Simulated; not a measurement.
Single-point calculation, with input and output: WO$_{3}$

System: WO$_{3}$ (8 atoms in the cell).
Method: DFT PBEsol, scalar-relativistic, plane waves, PAW, no spin polarisation.

The structure derives from an entry of the Crystallography Open Database. It belongs to a series of runs on one base structure; here: band edges and mean potential of the bulk. Figures and captions count atoms from 1; the log counts them from 0 in places.

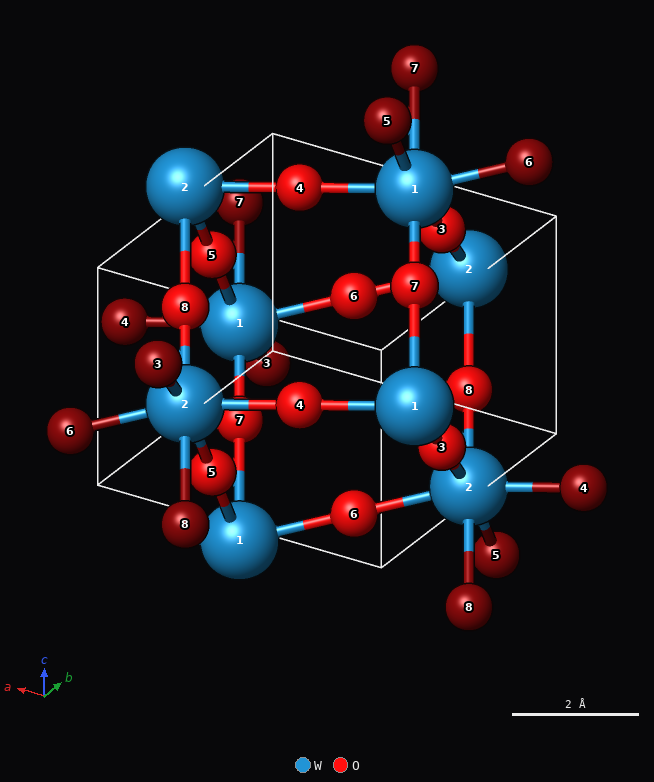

The input geometry (ball-and-stick view of the cell of the calculation, seen at an oblique angle; neighbours outside the cell are drawn fainter; atoms are numbered from 1 in the order of the input). An atom can appear more than once, as a periodic image. Near neighbours in the periodic cell (some may lie outside the picture): W has 6 O at 1.75 to 2.18 Å; O has 2 W at 1.75 to 2.18 Å.

Key numbers

```json
{"quantity": "outcome", "value": "converged"}
{"quantity": "space group (tolerance 0.01 Å)", "value": "P4/nmm (129)"}
{"quantity": "electrons treated", "value": "64"}
{"quantity": "free energy", "value": "−23880.4346 eV"}
{"quantity": "Fermi energy", "value": "6.285 eV"}
{"quantity": "gap on the k-point mesh", "value": "0.57 eV"}
{"quantity": "gap on the band path", "value": "0.57 eV"}
{"quantity": "pressure", "value": "0.00 GPa"}
{"quantity": "largest force (length of the vector)", "value": "under 0.001 eV/Å"}
{"quantity": "hardware", "value": "4 threads of Intel Xeon @ 2.50GHz (Skylake/Cascade Lake), 189 GiB of memory available, shared host"}
{"quantity": "wall time", "value": "34 s (CPU time 87 s)"}
{"quantity": "peak memory", "value": "0.62 GiB"}
```

Notes

Spin–orbit coupling is left out, which matters for W.

Input
```yaml
crystal:
  lattice:
    - [5.3146504767, 0.0, 0.0]
    - [0.0, 5.3146504767, 0.0]
    - [0.0, 0.0, 3.9329314709]
  atoms:
    - { symbol: W, position: [0.5, 0.0, 0.9355848691] }
    - { symbol: W, position: [0.0, 0.5, 0.0644151309] }
    - { symbol: O, position: [0.25, 0.75, 0.0] }
    - { symbol: O, position: [0.75, 0.75, 0.0] }
    - { symbol: O, position: [0.75, 0.25, 0.0] }
    - { symbol: O, position: [0.25, 0.25, 0.0] }
    - { symbol: O, position: [0.5, 0.0, 0.4894192544] }
    - { symbol: O, position: [0.0, 0.5, 0.5105807456] }
basis:
  ecutwfc: 420
kpoints:
  mp_grid: { grid: [8, 8, 10] }
  band_path: { path: [VBM, CBM], npoints: 2 }
hamiltonian:
  xc: pbesol
scf:
  occupations: { method: gaussian, width: 0.02 }
output:
  forces: true
  stress: true
  eigenvalues: true
```

Launch command:
```bash
dft run input.yaml --threads 4 --pin off --max-ram 9216MiB --backend cpu --events-out ev --progress --plain --runs-dir out
```

What the program printed
```
Engine: dft, x86_64-unknown-linux-gnu
Pseudopotentials: kind: paw
Pseudopotential: W, paw, valence charge 14, recommended cutoff 420 eV (normal), W.paw
Pseudopotential: O, paw, valence charge 6, recommended cutoff 420 eV (normal), O.paw
Functional definition: PBEsol
  exchange = pbesol_x
  correlation = pbesol_c
Crystal: 8 atoms, lattice volume = 111.088 Å³
Basis set: ecut = 420 eV, 2141 PW (Γ), exchange–correlation on 72×72×54 points (8 copies of the dense FFT grid, shifted against one another)
Bands: 40, of which v1, the nominal top of the filled ones, is band 32 counted from 1 (31 counted from 0)
Symmetry: 16 space group operations
Space group: P4/nmm (ITA 129), of the structure as read, at distance tolerance 4.8e-5 Å
k-points: 90 of 640
Non-local potential: W, projectors of the file, l = 0: 3, l = 1: 2, l = 2: 2, l = 3: 1
Non-local potential: O, projectors of the file, l = 0: 2, l = 1: 2, l = 2: 1
PAW form: soft (Blöchl's): semilocal exchange-correlation on the pseudo side does not see the compensation charge
PAW frozen core: W, regenerated for the run's functional, and the local potential with it (the file was generated under x = pbe(κ = 0.804, μ = 0.2195149727645171), c = pbe(β = 0.06672455060314922))
PAW frozen core: O, regenerated for the run's functional, and the local potential with it (the file was generated under x = pbe(κ = 0.804, μ = 0.2195149727645171), c = pbe(β = 0.06672455060314922))
PAW one-centre angular grid: W, 590 points (default); XC on 64 Gauss nodes
PAW one-centre angular grid: O, 110 points (default); XC on 64 Gauss nodes
Initial density: superposition of atomic densities (neutral atoms: chi_scale 0, normalization atom), corrected by the library's trained network
Initial wavefunctions: pseudopotential atomic-orbital guess
Functional: x = pbesol(κ = 0.804, μ = 0.12345679012345678), c = pbesol(β = 0.046)
SCF iter   1: F=—  HF=-23880.497938 eV  |F-HF|=—  |Δ(HF+E_count)|=         —  Δρ=1.73e-2  dr2=2.97e-1  ethr=1.77e-3  ⟨swp⟩=6.1  Hψ=14558  notcnv=0  defer=2
preconditioner: auto → Resta (q_TF=auto, 2.489 Å⁻¹)  ε∞=5.7  [insulator: Δε(μ)=0.309 eV  Ē_g=11.303 eV  σ=0.020 eV  W_gap=1.00  n_scr=30 (ndim 8)  ℏωp=24.4 eV  f_vac=0.198  D(μ)=0.00/eV (n_scr^D=0)  ε∞_Penn≈5.7]
SCF iter   2: F=—  HF=-23880.441734 eV  |F-HF|=—  |Δ(HF+E_count)|=   5.62e-2  Δρ=5.88e-3  dr2=3.53e-2  ethr=4.63e-4  ⟨swp⟩=2.0  Hψ=6444  notcnv=0  defer=171
SCF iter   3: F=—  HF=-23880.435025 eV  |F-HF|=—  |Δ(HF+E_count)|=   6.71e-3  Δρ=1.52e-3  dr2=1.45e-3  ethr=5.51e-5  ⟨swp⟩=2.0  Hψ=5598  notcnv=0  defer=171
SCF iter   4: F=—  HF=-23880.435255 eV  |F-HF|=—  |Δ(HF+E_count)|=   2.30e-4  Δρ=7.08e-4  dr2=5.13e-4  ethr=2.26e-6  ⟨swp⟩=2.0  Hψ=6834  notcnv=0  defer=171
SCF iter   5: F=—  HF=-23880.435165 eV  |F-HF|=—  |Δ(HF+E_count)|=   8.96e-5  Δρ=1.65e-4  dr2=2.28e-5  ethr=8.02e-7  ⟨swp⟩=2.0  Hψ=5112  notcnv=0  defer=171
SCF iter   6: F=—  HF=-23880.434599 eV  |F-HF|=—  |Δ(HF+E_count)|=   5.66e-4  Δρ=5.47e-5  dr2=4.90e-6  ethr=3.56e-8  ⟨swp⟩=2.0  Hψ=6009  notcnv=0  defer=171
SCF iter   7: F=—  HF=-23880.434598 eV  |F-HF|=—  |Δ(HF+E_count)|=   5.21e-7  Δρ=1.73e-5  dr2=5.21e-7  ethr=7.65e-9  ⟨swp⟩=2.2  Hψ=4001  notcnv=0  defer=171
SCF iter   8: F=-23880.434599 eV  HF=-23880.434599 eV  |F-HF|=4.50e-8  |Δ(HF+E_count)|=   4.20e-7  Δρ=3.29e-6  dr2=2.20e-8  ethr=1.56e-10  ⟨swp⟩=10.7  Hψ=14947  notcnv=0
SCF 1 converged in 8 iterations: F = -23880.434599 eV  dr2 = 2.20e-8
  greatest PAW one-centre occupation: 1.000 electrons in one spin orbital (limit 2), on the W atom at site 1 (counted from 0), in its partial waves of l = 0
NSCF: frozen V_eff on 40 k-points
NSCF: frozen V_eff on 40 k-points
NSCF: frozen V_eff on 40 k-points
NSCF: frozen V_eff on 40 k-points
NSCF: frozen V_eff on 11 k-points
NSCF: frozen V_eff on 10 k-points
NSCF: frozen V_eff on 10 k-points
NSCF: frozen V_eff on 10 k-points
NSCF: frozen V_eff on 10 k-points
NSCF: frozen V_eff on 5 k-points
NSCF: frozen V_eff on 3 k-points
SCF converged after 8 iterations
Free energy (F): -23880.434599 eV
Harris-Foulkes:  -23880.434599 eV  (|F-HF|=4.50e-8)
Internal energy: -23880.434599 eV  (E = F + TS)
E sigma→0 (E₀):  -23880.434599 eV
Fermi energy:    6.285245 eV
--- Per-component energies (eV) ---
  E_band       = -709.722953
  E_kinetic    = 1937.363505
  E_local      = -5460.413018  (includes V_loc(G=0)·N_el)
  E_nonlocal   = 290.397575
  E_hartree    = 2008.161855
  E_xc         = -960.080964
  E_vxc        = -1027.873103  (∫ρ·V_xc dr)
  E_paw        = -17784.207455  (= ΣΔE_a)
  E_vpaw       = -465.540421  (= ΣTr[D̂ρ^β])
  E_aug_tail   = 0.014764  (compensation charges beyond the density's cutoff)
  E_ewald      = -3912.326173
  E_core_change = 0.655312  (= ΣΔE_core)
  E_smearing   = -0.000000  (= −TS)
  E_closure    = -0.000000  (closes the sum)
  Σ components = -23880.434599   (vs F -23880.434599, Δ=0.00e0)
--- Forces (eV/Å), atoms counted from 1 ---
  atom   1  W      0.00000000     0.00000000     0.00005656
  atom   2  W      0.00000000     0.00000000    -0.00005656
  atom   3  O      0.00000000    -0.00000000     0.00000000
  atom   4  O      0.00000000     0.00000000    -0.00000000
  atom   5  O      0.00000000    -0.00000000    -0.00000000
  atom   6  O      0.00000000     0.00000000    -0.00000000
  atom   7  O      0.00000000     0.00000000     0.00002130
  atom   8  O      0.00000000     0.00000000    -0.00002130
  max |Σ_I F_I| component: 5.44e-29 eV/Å
--- Stress (GPa, compression-positive) ---
        0.000590       0.000000       0.000000
        0.000000       0.000590       0.000000
        0.000000       0.000000      -0.007349
  P = ⅓ Tr σ = -0.0021 GPa (-0.021 kbar)
--- Band table (eV; the first three rows and the last of 90) ---
  k-point 0: bands = ["-68.6510", "-68.6505", "-33.0083", "-33.0035", "-32.9738", "-32.9738", "-32.9011", "-32.9011", "-12.4462", "-11.6701", "-11.6166", "-11.4710", "-10.3952", "-10.3952", "-1.2009", "-0.9007", "0.3217", "1.9216", "1.9216", "2.7149", "3.0587", "3.0587", "3.2968", "3.2968", "3.4674", "4.4109", "4.4109", "4.5311", "4.7669", "4.8523", "4.8523", "5.9933", "6.5695", "7.4527", "7.4527", "10.8961", "10.8961", "10.9246", "11.4357", "11.5601"]
  k-point 1: bands = ["-68.6510", "-68.6505", "-33.0129", "-33.0081", "-32.9735", "-32.9735", "-32.9009", "-32.9009", "-12.4100", "-11.6151", "-11.5783", "-11.4142", "-10.3934", "-10.3934", "-1.2006", "-0.9005", "0.3295", "1.6715", "1.6715", "2.3527", "3.0134", "3.0151", "3.0151", "3.3938", "3.3938", "4.3388", "4.4812", "4.4812", "4.7434", "4.8511", "4.8511", "5.9941", "6.5712", "7.7229", "7.7229", "10.9373", "10.9373", "11.4141", "11.4352", "11.5600"]
  k-point 2: bands = ["-68.6509", "-68.6505", "-33.0250", "-33.0199", "-32.9729", "-32.9729", "-32.9003", "-32.9003", "-12.3289", "-11.6110", "-11.3274", "-11.2392", "-10.3885", "-10.3885", "-1.1998", "-0.9007", "0.3500", "1.2108", "1.2108", "1.4361", "1.9202", "2.9051", "2.9051", "3.3518", "3.3518", "4.0593", "4.6852", "4.8064", "4.8064", "4.8763", "4.8763", "5.9963", "6.5756", "8.3641", "8.3641", "11.0671", "11.0671", "11.4337", "11.5596", "12.3120"]
  k-point 89: bands = ["-68.6506", "-68.6506", "-33.0535", "-33.0535", "-32.9755", "-32.9755", "-32.8948", "-32.8948", "-11.8710", "-11.8710", "-10.5798", "-10.5798", "-10.4171", "-10.4171", "-1.0782", "-1.0782", "-0.5897", "-0.5897", "0.3765", "0.3765", "2.3851", "2.3851", "2.4980", "2.4980", "3.6285", "3.6285", "3.9771", "3.9771", "4.1462", "4.1462", "5.6922", "5.6922", "9.8882", "9.8882", "10.0744", "10.0744", "11.6068", "11.6068", "12.8534", "12.8534"]
```

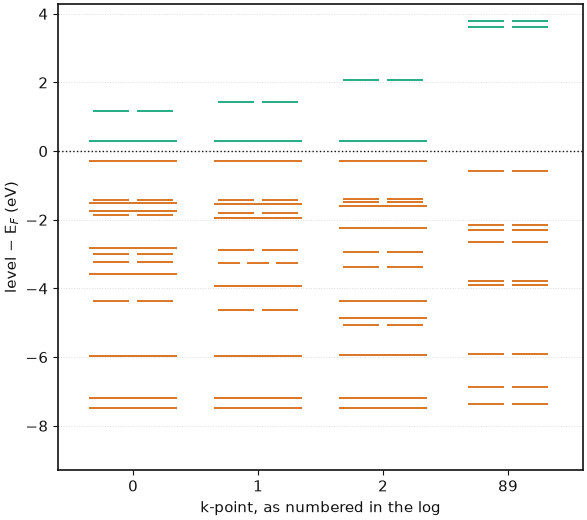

Kohn–Sham levels near the Fermi level (dotted) at the few k-points that the log prints; levels within 0.02 eV of each other stand side by side. Among these points the highest filled and lowest empty levels are 0.57 eV apart, which is the gap on the mesh.
